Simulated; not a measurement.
# Field-gradient calculation, with input and output: C

C (P6₃/mmc, 4 atoms in the cell), computed with DFT, PBEsol, PAW with the program's default frozen-core files, scalar-relativistic, no spin polarisation.

The structure derives from an entry of the Crystallography Open Database. It belongs to a series of runs on one base structure; here: equal xx and yy strain of -2 %, PAW files. Figures and captions count atoms from 1; the log counts them from 0 in places.

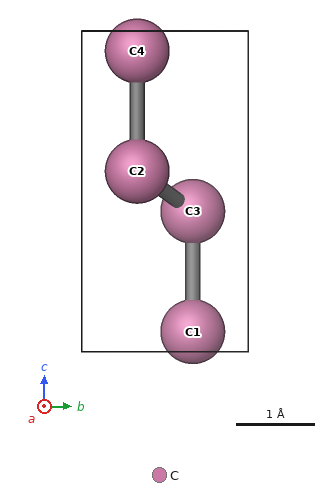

**Figure 1.** The structure (ball-and-stick view of the cell of the calculation, along the a axis; atoms are numbered from 1 in the order of the input). Near neighbours in the crystal (not all of them lie inside the picture): C has 4 C at 1.52 to 1.54 Å.

Input file
```yaml
crystal:
  lattice:
    - [2.4716568666, 0.0, 0.0]
    - [-1.2358284333, 2.1405176359, 0.0]
    - [0.0, 0.0, 4.1186]
  atoms:
    - { symbol: C, position: [0.3333333333, 0.6666666667, 0.0625] }
    - { symbol: C, position: [0.6666666667, 0.3333333333, 0.5625] }
    - { symbol: C, position: [0.3333333333, 0.6666666667, 0.4375] }
    - { symbol: C, position: [0.6666666667, 0.3333333333, 0.9375] }
kpoints:
  mp_grid: { grid: [16, 16, 9] }
scf:
  occupations: { method: fermi_dirac, width: 0.05 }
hamiltonian:
  xc: pbesol
  pseudopotentials: { kind: paw }
output:
  forces: true
  stress: true
  eigenvalues: true
  efg: { contact_densities: true }
  write_density: true
  write_potential: true
  elf: true
  volumetric_format: npy
```

Launch command:
```bash
dft run input.yaml --threads 1 --pin off --max-ram 6144MiB --backend cpu --events-out ev --progress --plain --runs-dir out
```

What the program printed
```
Engine: dft, x86_64-unknown-linux-gnu
Pseudopotentials: kind: paw
Pseudopotential: C, paw, valence charge 4, recommended cutoff 420 eV (normal), C.paw
Functional definition: PBEsol
  exchange = pbesol_x
  correlation = pbesol_c
Crystal: 4 atoms, lattice volume = 21.790 Å³
Basis set: ecut = 420 eV, 403 PW (Γ), exchange–correlation on 36×36×60 points (8 copies of the dense FFT grid, shifted against one another)
Bands: 12, of which v1, the nominal top of the filled ones, is band 8 counted from 1 (7 counted from 0)
Symmetry: 24 space group operations
Space group: P63/mmc (ITA 194), of the structure as read, at distance tolerance 2.8e-5 Å
k-points: 150 of 2304
Non-local potential: C, projectors of the file, l = 0: 2, l = 1: 2, l = 2: 1
PAW form: soft (Blöchl's): semilocal exchange-correlation on the pseudo side does not see the compensation charge
PAW frozen core: C, regenerated for the run's functional, and the local potential with it (the file was generated under x = pbe(κ = 0.804, μ = 0.2195149727645171), c = pbe(β = 0.06672455060314922))
PAW one-centre angular grid: C, 110 points (default); XC on 64 Gauss nodes
Initial density: superposition of atomic densities (neutral atoms: chi_scale 0, normalization atom), corrected by the library's trained network
Initial wavefunctions: pseudopotential atomic-orbital guess
Functional: x = pbesol(κ = 0.804, μ = 0.12345679012345678), c = pbesol(β = 0.046)
SCF iter   1: F=—  HF=-986.549515 eV  |F-HF|=—  |Δ(HF+E_count)|=         —  Δρ=1.01e-2  dr2=1.54e-2  ethr=1.77e-3  ⟨swp⟩=5.7  Hψ=10646  notcnv=0
preconditioner: auto → none  [insulator: Δε(μ)=3.037 eV  Ē_g=17.328 eV  σ=0.050 eV  W_gap=1.00  n_scr=2 (ndim 8)  ℏωp=31.8 eV  f_vac=0.000  D(μ)=0.00/eV (n_scr^D=0)  ε∞_Penn≈4.4]
SCF iter   2: F=—  HF=-986.543852 eV  |F-HF|=—  |Δ(HF+E_count)|=   5.66e-3  Δρ=3.67e-3  dr2=1.88e-3  ethr=9.65e-5  ⟨swp⟩=2.2  Hψ=3661  notcnv=0
SCF iter   3: F=—  HF=-986.543166 eV  |F-HF|=—  |Δ(HF+E_count)|=   6.86e-4  Δρ=3.72e-4  dr2=7.82e-6  ethr=1.17e-5  ⟨swp⟩=2.7  Hψ=3160  notcnv=0
SCF iter   4: F=—  HF=-986.543161 eV  |F-HF|=—  |Δ(HF+E_count)|=   4.38e-6  Δρ=3.21e-5  dr2=1.69e-7  ethr=4.89e-8  ⟨swp⟩=1.6  Hψ=2070  notcnv=0
iter 5 did not close the SCF: its close was put off for the readings that it lacked (scf_convergence_deferred on its scf_iter line)
SCF iter   5: F=-986.543161 eV  HF=-986.543161 eV  |F-HF|=1.84e-9  |Δ(HF+E_count)|=   6.35e-8  Δρ=6.97e-6  dr2=5.23e-9  ethr=1.06e-9  ⟨swp⟩=2.7  Hψ=3123  notcnv=0
SCF iter   6: F=-986.543161 eV  HF=-986.543161 eV  |F-HF|=1.09e-11  |Δ(HF+E_count)|=   1.22e-9  Δρ=5.25e-7  dr2=1.42e-11  ethr=3.27e-11  ⟨swp⟩=4.8  Hψ=9122  notcnv=0
SCF 1 converged in 6 iterations: F = -986.543161 eV  dr2 = 1.42e-11
  greatest PAW one-centre occupation: 0.650 electrons in one spin orbital (limit 2), on the C atom at site 3 (counted from 0), in its partial waves of l = 0
SCF converged after 6 iterations
Free energy (F): -986.543161 eV
Harris-Foulkes:  -986.543161 eV  (|F-HF|=1.09e-11)
Internal energy: -986.543161 eV  (E = F + TS)
E sigma→0 (E₀):  -986.543161 eV
Fermi energy:    15.839992 eV
--- Per-component energies (eV) ---
  E_band       = 76.359212
  E_kinetic    = 373.608024
  E_local      = -239.365361  (includes V_loc(G=0)·N_el)
  E_nonlocal   = 107.918025
  E_hartree    = 52.411407
  E_xc         = -195.005601
  E_vxc        = -242.905721  (∫ρ·V_xc dr)
  E_paw        = -381.812625  (= ΣΔE_a)
  E_vpaw       = -27.718599  (= ΣTr[D̂ρ^β])
  E_aug_tail   = 0.000038  (compensation charges beyond the density's cutoff)
  E_ewald      = -704.381470
  E_core_change = 0.084402  (= ΣΔE_core)
  E_smearing   = -0.000000  (= −TS)
  E_closure    = 0.000000  (closes the sum)
  Σ components = -986.543161   (vs F -986.543161, Δ=0.00e0)
--- Forces (eV/Å), atoms counted from 1 ---
  atom   1  C     -0.00000000     0.00000000     0.13789088
  atom   2  C      0.00000000    -0.00000000     0.13789088
  atom   3  C     -0.00000000     0.00000000    -0.13789088
  atom   4  C      0.00000000    -0.00000000    -0.13789088
  max |Σ_I F_I| component: 2.78e-17 eV/Å
--- Stress (GPa, compression-positive) ---
       15.692326      -0.000000       0.000000
       -0.000000      15.692326       0.000000
        0.000000       0.000000      14.764073
  P = ⅓ Tr σ = 15.3829 GPa (153.829 kbar)
--- PAW observables at the nuclei: V_zz in 10²¹ V/m², potentials from the cell's mean, atoms counted from 1 ---
  atom   1  C  V_zz =    +0.332286   η = 0.0000   by run symmetry: allowed
            electrostatic potential = -419.897237 V   contact ρ = 859.188521 e/Å³
  atom   2  C  V_zz =    +0.332286   η = 0.0000   by run symmetry: allowed
            electrostatic potential = -419.897237 V   contact ρ = 859.188521 e/Å³
  atom   3  C  V_zz =    +0.332286   η = 0.0000   by run symmetry: allowed
            electrostatic potential = -419.897237 V   contact ρ = 859.188521 e/Å³
  atom   4  C  V_zz =    +0.332286   η = 0.0000   by run symmetry: allowed
            electrostatic potential = -419.897237 V   contact ρ = 859.188521 e/Å³
--- Band table (eV; the first three rows and the last of 150) ---
  k-point 0: bands = ["-8.0652", "-2.2289", "0.0831", "11.1168", "11.1168", "13.8546", "14.3199", "14.3199", "19.3484", "19.3484", "19.6661", "22.9565"]
  k-point 1: bands = ["-7.9793", "-2.8938", "0.8946", "11.1849", "11.1849", "13.2469", "14.1634", "14.1634", "19.5178", "19.5178", "20.0285", "22.9306"]
  k-point 2: bands = ["-7.7223", "-3.9882", "2.4253", "11.3863", "11.3863", "11.7921", "13.7570", "13.7570", "19.9685", "19.9685", "20.7703", "22.8477"]
  k-point 149: bands = ["-0.0323", "0.4679", "1.4744", "1.9617", "4.1097", "4.7896", "9.6587", "9.8546", "21.9103", "21.9183", "22.5839", "24.4413"]
```

File rho_z.tsv
```
# z_ang	rho[e/angstrom^3]
# format = dft-planar-average/11
# lattice	2.471656867	0.000000000	0.000000000
# lattice	-1.235828433	2.140517636	0.000000000
# lattice	0.000000000	0.000000000	4.118600000
# sites	4
# site	6	0.000000000	1.427011757	0.257412500
# site	6	1.235828433	0.713505879	2.316712500
# site	6	0.000000000	1.427011757	1.801887500
# site	6	1.235828433	0.713505879	3.861187500
0.000000	1.148287e0
0.137287	1.095946e0
0.274573	9.632077e-1
0.411860	8.035743e-1
0.549147	6.584959e-1
0.686433	5.416009e-1
0.823720	4.574128e-1
0.961007	4.127404e-1
1.098293	4.127404e-1
1.235580	4.574128e-1
1.372867	5.416009e-1
1.510153	6.584959e-1
1.647440	8.035743e-1
1.784727	9.632077e-1
1.922013	1.095946e0
2.059300	1.148287e0
2.196587	1.095946e0
2.333873	9.632077e-1
2.471160	8.035743e-1
2.608447	6.584959e-1
2.745733	5.416009e-1
2.883020	4.574128e-1
3.020307	4.127404e-1
3.157593	4.127404e-1
3.294880	4.574128e-1
3.432167	5.416009e-1
3.569453	6.584959e-1
3.706740	8.035743e-1
3.844027	9.632077e-1
3.981313	1.095946e0
```

File v_z.tsv
```
# z_ang	v_es[eV]	v_tot[eV]
# format = dft-planar-average/11
# xc	pbesol
# density_cutoff_ev	1680
# datasets	C=:simpson_from_first_knot:soft:shift=-124771
# lattice	2.471656867	0.000000000	0.000000000
# lattice	-1.235828433	2.140517636	0.000000000
# lattice	0.000000000	0.000000000	4.118600000
# sites	4
# site	6	0.000000000	1.427011757	0.257412500
# site	6	1.235828433	0.713505879	2.316712500
# site	6	0.000000000	1.427011757	1.801887500
# site	6	1.235828433	0.713505879	3.861187500
0.000000	-7.537891e0	-2.357185e1
0.137287	-6.737087e0	-2.256311e1
0.274573	-4.364794e0	-1.961237e1
0.411860	-9.574156e-1	-1.530455e1
0.549147	2.943245e0	-1.038289e1
0.686433	6.979654e0	-5.382233e0
0.823720	1.032950e1	-1.272522e0
0.961007	1.204241e1	7.509431e-1
1.098293	1.204241e1	7.509431e-1
1.235580	1.032950e1	-1.272522e0
1.372867	6.979654e0	-5.382233e0
1.510153	2.943245e0	-1.038289e1
1.647440	-9.574156e-1	-1.530455e1
1.784727	-4.364794e0	-1.961237e1
1.922013	-6.737087e0	-2.256311e1
2.059300	-7.537891e0	-2.357185e1
2.196587	-6.737087e0	-2.256311e1
2.333873	-4.364794e0	-1.961237e1
2.471160	-9.574156e-1	-1.530455e1
2.608447	2.943245e0	-1.038289e1
2.745733	6.979654e0	-5.382233e0
2.883020	1.032950e1	-1.272522e0
3.020307	1.204241e1	7.509431e-1
3.157593	1.204241e1	7.509431e-1
3.294880	1.032950e1	-1.272522e0
3.432167	6.979654e0	-5.382233e0
3.569453	2.943245e0	-1.038289e1
3.706740	-9.574156e-1	-1.530455e1
3.844027	-4.364794e0	-1.961237e1
3.981313	-6.737087e0	-2.256311e1
```

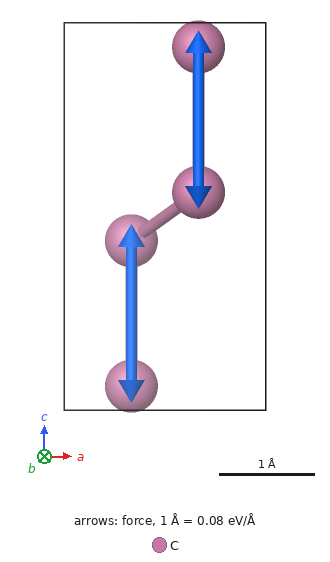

**Figure 2.** Forces on the atoms as blue arrows (ball-and-stick view of the cell of the calculation, along the b axis; atoms are numbered from 1 in the order of the input). The largest act on all 4 C atoms (0.14 eV/Å). The geometry is not a stationary point of this energy.

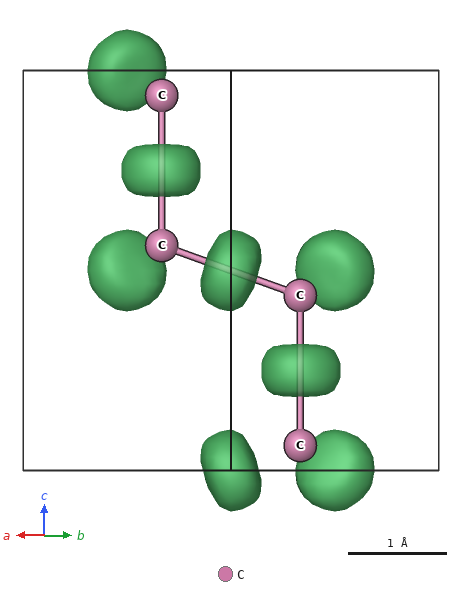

**Figure 3.** Isosurface of the electron localisation function at 0.8 (green), seen along [110]. Core shells and regions of very low density are left out. Sticks mark near contacts. The outline is the cell set on symmetry axes. Profiles from the grid: C–C (1.52 Å): the ELF peaks at about 0.95 between the atoms, which marks a covalent bond. Core electrons are frozen (PAW), so the fields are smoothed inside the atomic spheres.

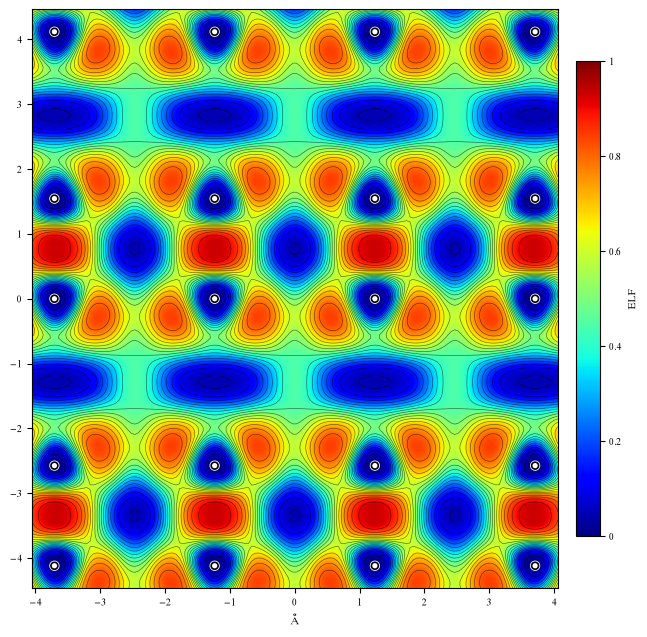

**Figure 4.** ELF on the (100) plane of the conventional cell. Circles mark the nuclei in the plane (C). The section cuts through C sites. C–C (1.54 Å): the ELF peaks at about 0.95 between the atoms, which marks localised, shared-pair bonding.

Results in brief

| quantity | value |
| --- | --- |
| outcome | converged |
| space group (tolerance 0.01 Å) | P6₃/mmc (194) |
| electrons treated | 16 |
| free energy | −986.5432 eV |
| Fermi energy | 15.840 eV |
| gap on the k-point mesh | 3.09 eV |
| pressure | 15.38 GPa |
| field gradient V_zz (10²¹ V/m²) | C 0.33, C 0.33, C 0.33, C 0.33 |
| largest force (length of the vector) | 0.138 eV/Å |
| hardware | 1 thread of Intel Xeon (Granite Rapids), 64 GiB of memory available, shared host |
| wall time | 1.8 s |
| peak memory | 0.34 GiB |

Notes

The cell is under a pressure of 15.4 GPa at this level, so it is not at its equilibrium volume.
